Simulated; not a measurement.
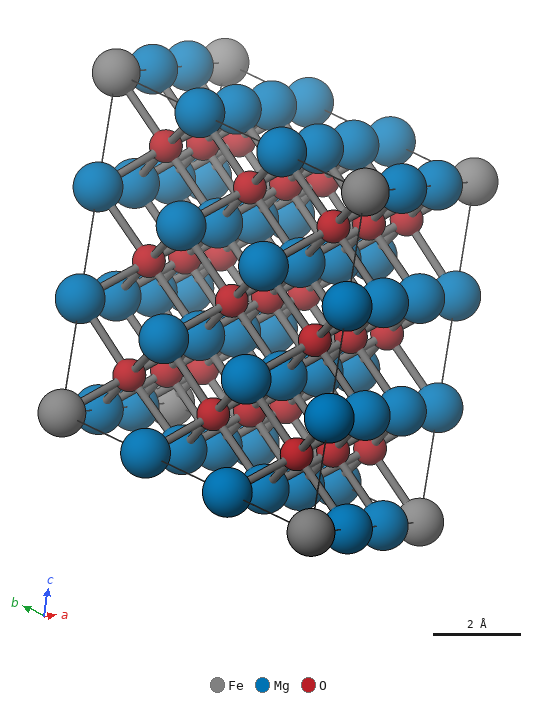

*The structure as given in the input (ball-and-stick view of the cell of the calculation, seen at an oblique angle). An atom can appear more than once, as a periodic image.*

Near neighbours in the periodic cell (some may lie outside the picture): Fe has 6 O at 2.07 Å; Mg has 6 O at 2.09 to 2.16 Å; O has 6 Mg at 2.09 to 2.11 Å; O has 1 Fe at 2.07 Å and 5 Mg at 2.12 to 2.16 Å.

## Mg26FeO27 (charge +1): field-gradient calculation (part 1 of 4)

System: Mg26FeO27 (defect cell, 54 atoms in the cell, total charge +1).
Method: DFT, PBE, plane waves, PAW, spin-polarised.

Output:
```
Warning: where an SCF of this run starts from atoms to list the orders of its open shells, Fe (site 0, from 0) starts with 4.00 μB on its 3d shell, in the place of the 5.00 μB that the deck gives it: its open shells can hold no more by Hund's first rule. To start from spheres of the given moment, type scf.initial_density.shell_occupations: []
Engine: dft, x86_64-unknown-linux-gnu
Pseudopotentials: kind: paw
Pseudopotential: Fe, paw, valence charge 16, recommended cutoff 420 eV (normal), Fe.paw
Pseudopotential: Mg, paw, valence charge 10, recommended cutoff 420 eV (normal), Mg.paw
Pseudopotential: O, paw, valence charge 6, recommended cutoff 420 eV (normal), O.paw
Functional definition: PBE
  parameter kappa = 0.804
  parameter beta = 0.06672455060314922
  exchange = pbe_x(kappa = kappa, mu = beta*pi^2/3)
  correlation = pbe_c(beta = beta)
Crystal: 54 atoms, lattice volume = 506.191 Å³
Basis set: ecut = 420 eV, 9841 PW (Γ), exchange–correlation on 120×120×120 points (8 copies of the dense FFT grid, shifted against one another)
Bands: 275, of which v1, the nominal top of the filled ones, is band 219 counted from 1 (218 counted from 0)
Symmetry: 4 space group operations
Space group: Imm2 (ITA 44), of the structure as read, at distance tolerance 8.0e-5 Å
Magnetic group: BNS 44.229 (UNI 327), of the structure as read, at distance tolerance 8.0e-5 Å
k-points: 18 of 64 (time reversal used)
Non-local potential: Fe, projectors of the file, l = 0: 3, l = 1: 2, l = 2: 3, l = 3: 1
Non-local potential: Mg, projectors of the file, l = 0: 3, l = 1: 2, l = 2: 1
Non-local potential: O, projectors of the file, l = 0: 2, l = 1: 2, l = 2: 1
PAW form: soft (Blöchl's): semilocal exchange-correlation on the pseudo side does not see the compensation charge
PAW one-centre angular grid: Fe, 590 points (default); XC on 64 Gauss nodes
PAW one-centre angular grid: Mg, 110 points (default); XC on 64 Gauss nodes
PAW one-centre angular grid: O, 110 points (default); XC on 64 Gauss nodes
Initial density: superposition of atomic densities (chi_scale 0, normalization cell)
Starting moments: Σ|m| = 5 μB on 1 of 54 sites
Initial wavefunctions: pseudopotential atomic-orbital guess
Functional: x = pbe(κ = 0.804, μ = 0.2195149727645171), c = pbe(β = 0.06672455060314922)
SCF iter   1: F=—  HF=-69946.457805 eV  |F-HF|=—  |Δ(HF+E_count)|=         —  Δρ=8.61e-2 (↑8.33e-2 ↓8.61e-2)  dr2=1.46e2  dr2_m=1.30e0  M=5.000 μB ∫|m|=5.015 μB  β_m=0.30  ethr=3.10e-3  ⟨swp⟩=5.8  Hψ=34390  notcnv=0  defer=123
Mixer restart at iter 1: flushing history
preconditioner: auto → Resta (q_TF=auto, 2.662 Å⁻¹)  ε∞=3.1  [insulator: Δε(μ)=2.224 eV  Ē_g=16.933 eV  σ=0.010 eV  W_gap=1.00  n_scr=168 (ndim 8)  ℏωp=24.5 eV  f_vac=0.000  D(μ)=0.00/eV (n_scr^D=0)  ε∞_Penn≈3.1]
spin=Collinear: Resta preconditioning applied to the charge; magnetization (m = ρ↑ − ρ↓) channel mixes plain (no charge-response kernel on spin).
SCF iter   2: F=—  HF=-69911.859361 eV  |F-HF|=—  |Δ(HF+E_count)|=    3.46e1  Δρ=3.64e-2 (↑3.64e-2 ↓3.55e-2)  dr2=2.89e1  dr2_m=5.98e-1  M=5.000 μB ∫|m|=5.020 μB  β_m=0.40  ethr=3.10e-3  ⟨swp⟩=2.6  Hψ=15687  notcnv=0  defer=1829
SCF iter   3: F=—  HF=-69904.804026 eV  |F-HF|=—  |Δ(HF+E_count)|=    7.06e0  Δρ=1.66e-2 (↑1.65e-2 ↓1.66e-2)  dr2=2.73e0  dr2_m=5.13e-2  M=5.000 μB ∫|m|=5.026 μB  β_m=0.65  ethr=3.10e-3  ⟨swp⟩=2.0  Hψ=14524  notcnv=0  defer=1823
SCF iter   4: F=—  HF=-69904.789815 eV  |F-HF|=—  |Δ(HF+E_count)|=   1.42e-2  Δρ=4.11e-3 (↑3.21e-3 ↓4.11e-3)  dr2=2.38e-1  dr2_m=4.16e-3  M=5.000 μB ∫|m|=5.065 μB  β_m=0.66  ethr=6.24e-4  ⟨swp⟩=2.0  Hψ=11657  notcnv=0  defer=1825
SCF iter   5: F=—  HF=-69904.801572 eV  |F-HF|=—  |Δ(HF+E_count)|=         —  Δρ=1.80e-3 (↑1.66e-3 ↓1.80e-3)  dr2=3.75e-2  dr2_m=4.23e-4  M=5.000 μB ∫|m|=5.080 μB  β_m=0.66  ethr=5.44e-5  ⟨swp⟩=3.0  Hψ=18113  notcnv=0  defer=1825
Mixer restart at iter 5: flushing history
SCF iter   6: F=—  HF=-69904.801804 eV  |F-HF|=—  |Δ(HF+E_count)|=   2.32e-4  Δρ=1.07e-3 (↑9.83e-4 ↓1.07e-3)  dr2=1.47e-2  dr2_m=2.22e-4  M=5.000 μB ∫|m|=5.081 μB  β_m=0.54  ethr=8.59e-6  ⟨swp⟩=3.0  Hψ=18890  notcnv=0  defer=1825
SCF iter   7: F=—  HF=-69904.799882 eV  |F-HF|=—  |Δ(HF+E_count)|=   1.92e-3  Δρ=3.55e-4 (↑2.70e-4 ↓3.55e-4)  dr2=9.77e-4  dr2_m=5.54e-5  M=5.000 μB ∫|m|=5.082 μB  β_m=0.70  ethr=3.36e-6  ⟨swp⟩=2.5  Hψ=18064  notcnv=0  defer=1825
SCF iter   8: F=—  HF=-69904.801383 eV  |F-HF|=—  |Δ(HF+E_count)|=   1.50e-3  Δρ=1.29e-4 (↑1.29e-4 ↓1.02e-4)  dr2=1.31e-4  dr2_m=3.76e-6  M=5.000 μB ∫|m|=5.083 μB  β_m=0.68  ethr=2.24e-7  ⟨swp⟩=2.0  Hψ=17973  notcnv=0  defer=1825
SCF iter   9: F=—  HF=-69904.801425 eV  |F-HF|=—  |Δ(HF+E_count)|=   4.28e-5  Δρ=2.27e-5 (↑2.27e-5 ↓2.05e-5)  dr2=7.87e-6  dr2_m=1.57e-7  M=5.000 μB ∫|m|=5.083 μB  β_m=0.67  ethr=3.01e-8  ⟨swp⟩=2.0  Hψ=17856  notcnv=0  defer=1825
SCF iter  10: F=—  HF=-69904.799988 eV  |F-HF|=—  |Δ(HF+E_count)|=   1.44e-3  Δρ=1.52e-5 (↑1.09e-5 ↓1.52e-5)  dr2=1.89e-6  dr2_m=2.00e-7  M=5.000 μB ∫|m|=5.083 μB  β_m=0.79  ethr=1.80e-9  ⟨swp⟩=2.0  Hψ=17730  notcnv=0  defer=1825
SCF iter  11: F=—  HF=-69904.799990 eV  |F-HF|=—  |Δ(HF+E_count)|=   1.64e-6  Δρ=7.56e-6 (↑4.87e-6 ↓7.56e-6)  dr2=6.00e-7  dr2_m=3.85e-8  M=5.000 μB ∫|m|=5.083 μB  β_m=0.84  ethr=4.33e-10  ⟨swp⟩=2.0  Hψ=17764  notcnv=0  defer=1825
SCF iter  12: F=—  HF=-69904.799990 eV  |F-HF|=—  |Δ(HF+E_count)|=   3.07e-8  Δρ=2.64e-6 (↑2.64e-6 ↓2.64e-6)  dr2=1.05e-7  dr2_m=1.44e-10  M=5.000 μB ∫|m|=5.083 μB  β_m=0.69  ethr=1.37e-10  ⟨swp⟩=2.0  Hψ=17765  notcnv=0  defer=1825
SCF iter  13: F=-69904.799990 eV  HF=-69904.799990 eV  |F-HF|=1.76e-8  |Δ(HF+E_count)|=   1.35e-8  Δρ=1.71e-6 (↑5.57e-7 ↓1.71e-6)  dr2=2.35e-8  dr2_m=2.21e-9  M=5.000 μB ∫|m|=5.083 μB  ethr=2.29e-11  ⟨swp⟩=10.7  Hψ=55217  notcnv=0
SCF 1 converged in 13 iterations: F = -69904.799990 eV  dr2 = 2.35e-8
  greatest PAW one-centre occupation: 1.003 electrons in one spin orbital (limit 2), on the Fe atom at site 0 (counted from 0), in its partial waves of l = 1
```

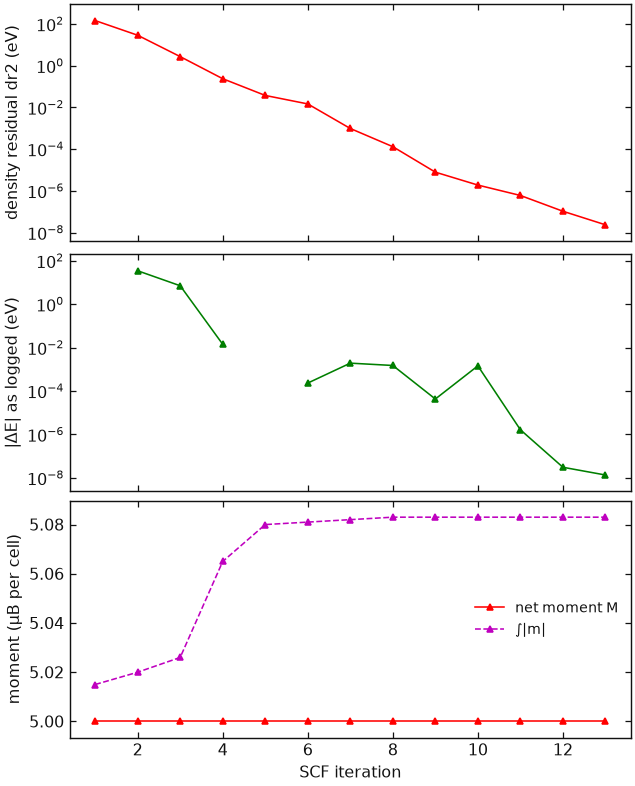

*Convergence of the self-consistent field: density residual dr2, size of the energy change and magnetic moment against the SCF iteration.*

The residual falls at every step. The net moment stays at 5.0 μB per cell.

```
SCF converged after 13 iterations
Magnetization: 5.0000 μB (221.0000 up, 216.0000 down)
Absolute magnetization: 5.0833 μB (∫|ρ↑−ρ↓|, with the PAW one-centre terms)
Spin contamination: 0.0045 ħ² per cell (⟨S²⟩ above its minimum at these occupations)
Per-site moments (μB) at R_I (Å): [(3.8134470346663982, 0.8535478514714967), (0.0002828229888959156, 0.8644760323859441), (0.00028247258008813104, 0.864669753086826), (0.0002826736294510316, 0.8645024347106153), (-5.8148852119504e-6, 0.8703756609636015), (0.0002825240356333015, 0.8646038131008071), (0.0002825240356332512, 0.8646038131008071), (0.0002826736294509508, 0.864502434710615), (-5.814885211776215e-6, 0.870375660963602), (0.0002826736294504691, 0.8645024347106153), (-5.814885211898615e-6, 0.8703756609636015), (0.0002825240356332554, 0.8646038131008071), (-5.743295546147743e-6, 0.870380850036856), (-5.8825316387729385e-6, 0.8703997016028241), (0.0018976288644874206, 0.8625985303731675), (0.00028253009380034024, 0.8645343182389004), (0.0018986553699715954, 0.8626388210400181), (0.0018967032541298194, 0.8625618186412171), (0.0002825240356342566, 0.8646038131008071), (0.00028267362945082224, 0.864502434710615), (-5.814885211680714e-6, 0.870375660963602), (0.00028253009380022884, 0.8645343182389004), (0.001898655369971535, 0.8626388210400181), (0.001896703254129684, 0.8625618186412171), (-5.882531638846903e-6, 0.8703997016028248), (0.001897628864487403, 0.862598530373167), (-5.743295546137219e-6, 0.8703808500368564), (0.0017656426437209708, 0.8675975838312169), (0.0017656440073185212, 0.867660368057834), (0.12335040718088096, 0.853691637693708), (0.00176552228814912, 0.8676014647773572), (0.004165567513730141, 0.864502434710615), (0.0041627503933983154, 0.8645375788626608), (0.12345772759970182, 0.8535478514714967), (0.00416411857345061, 0.8644760323859441), (0.12324892081478228, 0.8538420045506305), (0.0017655222881491199, 0.8676014647773572), (0.004165567513730022, 0.864502434710615), (0.004162750393398338, 0.8645375788626608), (0.0041669359149132, 0.8645343182389004), (-1.7476058854542052e-5, 0.8625618186412171), (0.004161488770265773, 0.8646159049490508), (0.0041655675137301515, 0.8645024347106153), (0.004162750393398351, 0.8645375788626608), (0.0017655222881492942, 0.8676014647773574), (0.12345772759970178, 0.8535478514714967), (0.00416411857345068, 0.8644760323859441), (0.12324892081478227, 0.8538420045506305), (0.004165567513729965, 0.8645024347106153), (0.004162750393398308, 0.8645375788626608), (0.0017655222881493191, 0.8676014647773574), (0.12335040718088089, 0.8536916376937084), (0.0017656426437210244, 0.8675975838312169), (0.0017656440073185015, 0.8676603680578342)]
Free energy (F): -69904.799990 eV
Harris-Foulkes:  -69904.799990 eV  (|F-HF|=1.76e-8)
Internal energy: -69904.799990 eV  (E = F + TS)
E sigma→0 (E₀):  -69904.799990 eV
Fermi energy:    9.515136 eV
--- Per-component energies (eV) ---
  E_band       = -7924.655972
  E_kinetic    = 7146.456631
  E_local      = -44569.830424  (includes V_loc(G=0)·N_el)
  E_nonlocal   = 3985.475181
  E_hartree    = 15606.304796
  E_xc         = -2915.754630
  E_vxc        = -3736.404095  (∫ρ·V_xc dr)
  E_paw        = -13227.503871  (= ΣΔE_a)
  E_vpaw       = -1963.033719  (= ΣTr[D̂ρ^β])
  E_aug_tail   = 0.068124  (compensation charges beyond the density's cutoff)
  E_ewald      = -35930.015797
  E_smearing   = -0.000000  (= −TS)
  E_closure    = 0.000000  (closes the sum)
  E_deformation_potential = 18.448719  (in the stress; not in F)
  Σ components = -69904.799990   (vs F -69904.799990, Δ=0.00e0)
--- Forces (eV/Å), atoms counted from 1 ---
  atom   1  Fe    -0.00185385    -0.00185385     0.00000000
  atom   2  Mg    -0.00096875    -0.00096875     0.00000000
  atom   3  Mg    -0.00092715    -0.00092715     0.00000000
  atom   4  Mg    -0.00060127    -0.00091898    -0.00041196
  atom   5  Mg    -0.00045771    -0.00034688     0.00001552
  atom   6  Mg    -0.00094508    -0.00081705     0.00034668
  atom   7  Mg    -0.00081705    -0.00094508    -0.00034668
  atom   8  Mg    -0.00091898    -0.00060127     0.00041196
  atom   9  Mg    -0.00034688    -0.00045771    -0.00001552
  atom  10  Mg    -0.00091898    -0.00060127    -0.00041196
  atom  11  Mg    -0.00034688    -0.00045771     0.00001552
  atom  12  Mg    -0.00081705    -0.00094508     0.00034668
  atom  13  Mg     0.00001680     0.00001680    -0.00048604
  atom  14  Mg     0.00004569     0.00004569     0.00045100
  atom  15  Mg    -0.00070131    -0.00070131    -0.00002200
  atom  16  Mg    -0.00039112    -0.00038022     0.00000000
  atom  17  Mg    -0.00074835     0.00045230     0.00000000
  atom  18  Mg     0.00056760    -0.00073832     0.00000000
  atom  19  Mg    -0.00094508    -0.00081705    -0.00034668
  atom  20  Mg    -0.00060127    -0.00091898     0.00041196
  atom  21  Mg    -0.00045771    -0.00034688    -0.00001552
  atom  22  Mg    -0.00038022    -0.00039112     0.00000000
  atom  23  Mg     0.00045230    -0.00074835     0.00000000
  atom  24  Mg    -0.00073832     0.00056760     0.00000000
  atom  25  Mg     0.00004569     0.00004569    -0.00045100
  atom  26  Mg    -0.00070131    -0.00070131     0.00002200
  atom  27  Mg     0.00001680     0.00001680     0.00048604
  atom  28  O      0.00171425     0.00171425     0.00130310
  atom  29  O     -0.00027517    -0.00027517     0.00072396
  atom  30  O      0.00036284     0.00036284    -0.00150731
  atom  31  O     -0.00056549     0.00139135    -0.00104476
  atom  32  O      0.00032508     0.00150267     0.00049937
  atom  33  O      0.00032558     0.00024430     0.00049336
  atom  34  O      0.00023620    -0.00094390     0.00000000
  atom  35  O      0.00042955     0.00136051     0.00000000
  atom  36  O      0.00236751     0.00032819     0.00000000
  atom  37  O      0.00139135    -0.00056549    -0.00104476
  atom  38  O      0.00150267     0.00032508     0.00049937
  atom  39  O      0.00024430     0.00032558     0.00049336
  atom  40  O      0.00133817     0.00133817     0.00000000
  atom  41  O     -0.00122057    -0.00122057     0.00000000
  atom  42  O      0.00049626     0.00049626     0.00000000
  atom  43  O      0.00032508     0.00150267    -0.00049937
  atom  44  O      0.00032558     0.00024430    -0.00049336
  atom  45  O     -0.00056549     0.00139135     0.00104476
  atom  46  O     -0.00094390     0.00023620     0.00000000
  atom  47  O      0.00136051     0.00042955     0.00000000
  atom  48  O      0.00032819     0.00236751     0.00000000
  atom  49  O      0.00150267     0.00032508    -0.00049937
  atom  50  O      0.00024430     0.00032558    -0.00049336
  atom  51  O      0.00139135    -0.00056549     0.00104476
  atom  52  O      0.00036284     0.00036284     0.00150731
  atom  53  O      0.00171425     0.00171425    -0.00130310
  atom  54  O     -0.00027517    -0.00027517    -0.00072396
  max |Σ_I F_I| component: 3.34e-6 eV/Å
--- Stress (GPa, compression-positive) ---
        5.938207      -0.000003       0.000000
       -0.000003       5.938207       0.000000
        0.000000       0.000000       5.938275
  P = ⅓ Tr σ = 5.9382 GPa (59.382 kbar)
```

Run time: the run behind this (54 atoms in its input) took 3.8 min of wall time on 4 threads of Intel Xeon at 2.6 GHz (Ice Lake), with a peak memory of 5 GiB. Launch command: `dft run input.yaml --threads 4 --pin off --max-ram 10240MiB --backend cpu --events-out ev --progress --plain --runs-dir out`. The host was shared, and the program was a development build.
